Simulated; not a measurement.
## Electronic structure of SmMnO3 in real space

The calculation's input:

```
crystal:
  lattice:
    - [3.895077, 0.0, 0.0]
    - [0.0, 3.895077, 0.0]
    - [0.0, 0.0, 3.895077]
  atoms:
    - { symbol: Sm, position: [0.5, 0.5, 0.5], spin: 5.0 }
    - { symbol: Mn, position: [0.0, 0.0, 0.0], spin: 4.0 }
    - { symbol: O, position: [0.0, 0.0, 0.5] }
    - { symbol: O, position: [0.0, 0.5, 0.0] }
    - { symbol: O, position: [0.5, 0.0, 0.0] }
hamiltonian:
  xc: pbe
  pseudopotentials: { kind: paw }
magnetization:
  spin_polarized: true
kpoints:
  mp_grid: { grid: [7, 7, 7] }
scf:
  occupations: { method: fermi_dirac, width: 0.05 }
output:
  forces: true
  stress: true
  eigenvalues: true
  write_density: true
  write_potential: true
  elf: true
  volumetric_format: npy
```

Run with:

```sh
dft run input.yaml --threads 2 --pin off --max-ram 5120MiB --backend cpu --events-out ev --progress --plain --runs-dir out
```

Below, planes, directions and counts refer to the conventional cell (a = 3.90 Å, b = 3.90 Å, c = 3.90 Å, α = 90.00°, β = 90.00°, γ = 90.00°).

Space group Pm-3m; a structure from a database of computed crystals, not necessarily the ambient phase; computed pressure about −6 GPa in this cell; the SCF solution may not be the lowest one; no Hubbard U on the f states and no spin–orbit coupling; the program warned that a starting moment wasn't kept; spin-polarised.

All numbers below come from Kohn-Sham DFT of a periodic cell, PBE, built-in PAW.

The density is the valence pseudo-density of a PAW calculation; it isn't the true density close to the nuclei.

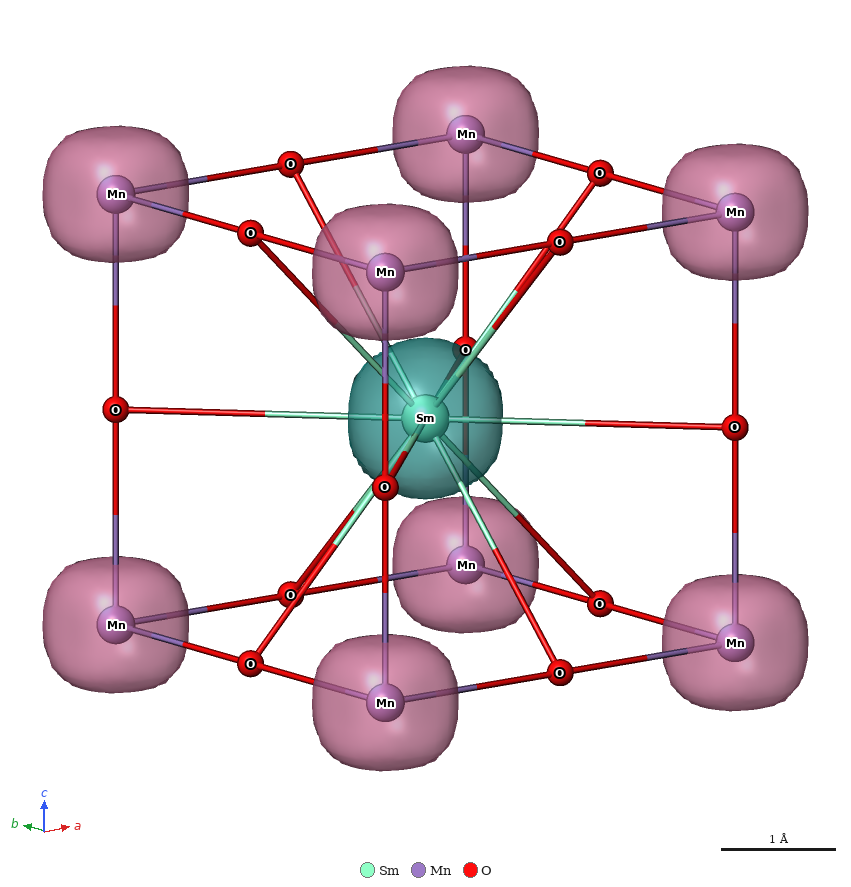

Figure 1. Isosurfaces of the spin density at +0.8 (teal) and −0.8 e/Å³ (pink), seen at an oblique angle. Sticks mark near contacts.

Describe the spin distribution.

The spin density sits on Sm: +5.4 μB; Mn: −2.9 μB in one cell of 5 atoms, with smaller moments on O (up to −0.09 μB): ferrimagnetic (opposed moments on unlike sites) in this solution. The cell of the calculation (5 atoms) carries 1.9 μB of net spin moment.

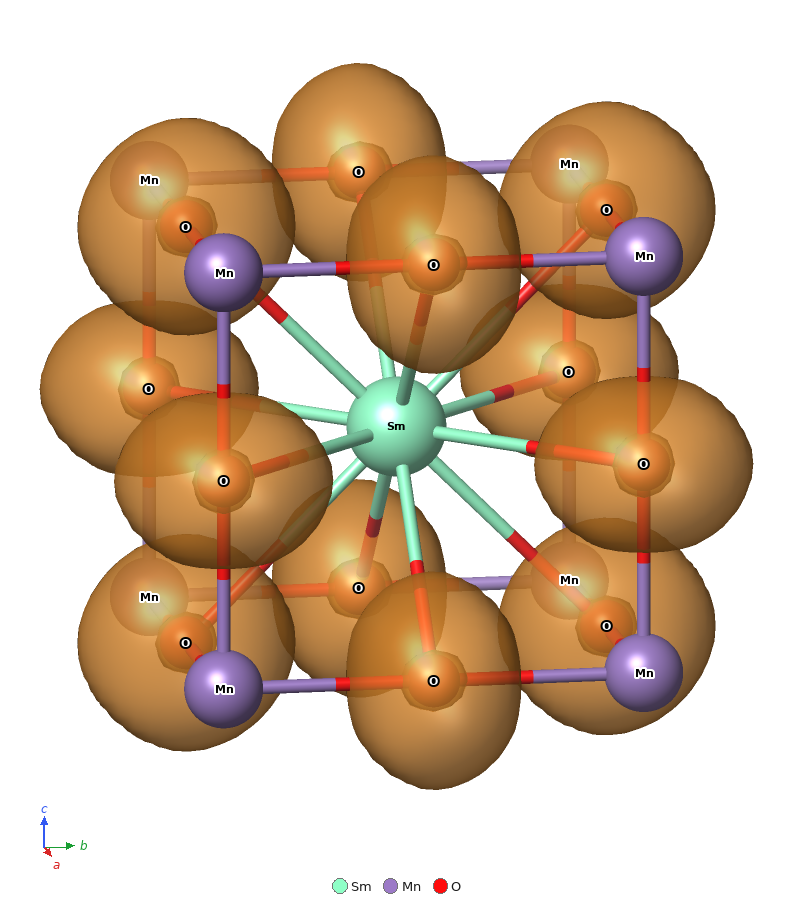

Figure 2. Isosurface of the electron localisation function at 0.6 (orange), seen slightly off an axis. Only the valence region is drawn (cores and ρ < 0.01 e/Å³ removed). Sticks mark near contacts.

What do the ELF domains correspond to?

The surface consists of three regions wrapped around O (the valence shell of each), counted in one cell of 5 atoms. Regions shared between cells count once. Profiles from the grid: Mn–O (1.95 Å): the ELF peaks at about 0.80 in the valence shell of O, 0.6 Å from its nucleus, and is about 0.20 at the midpoint: no localised pair shows between them. Sm–O (2.75 Å): the ELF is about 0.05 at the midpoint; no localised pair shows between them.

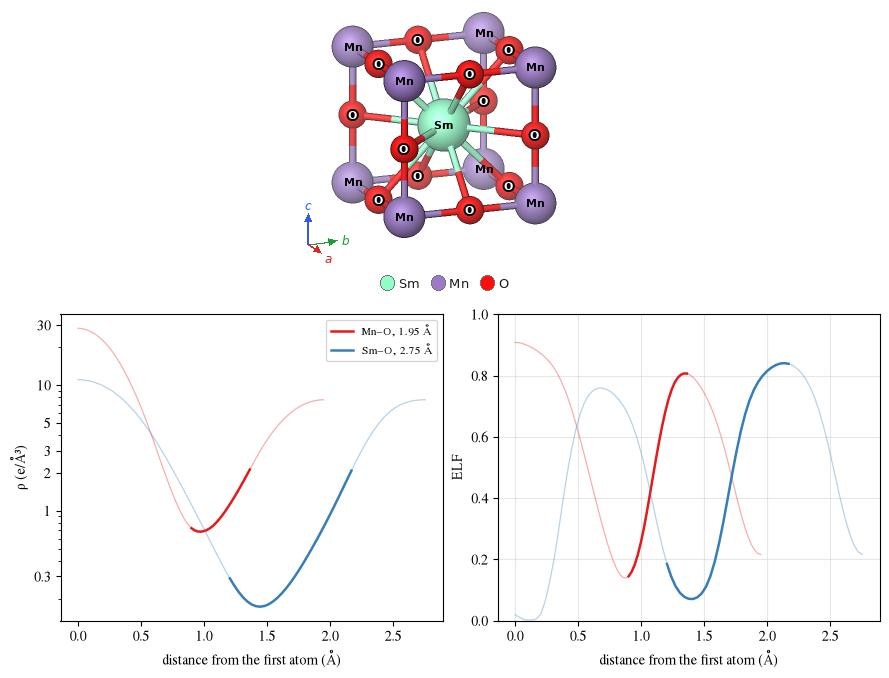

Figure 3. Valence charge density (pseudo) and ELF along straight lines between neighbouring atoms. Thin, pale parts lie inside the atomic spheres. The structure is drawn too.

What can be read from the curves?

Mn–O (1.95 Å): ρ is about 0.68 e/Å³ halfway; the ELF peaks at about 0.80 in the valence shell of O, 0.6 Å from its nucleus, and is about 0.20 at the midpoint: no shared electron pair shows on this line.
Sm–O (2.75 Å): ρ at the midpoint is about 0.18 e/Å³; the ELF is about 0.05 at the midpoint; no shared electron pair shows on this line.

The PBE single point behind this (5 atoms in its input) needed 26 s on 2 threads of Intel Xeon Platinum 8488C (Sapphire Rapids), with a peak memory of 0.7 GiB. The host was shared, and the program was a development build.
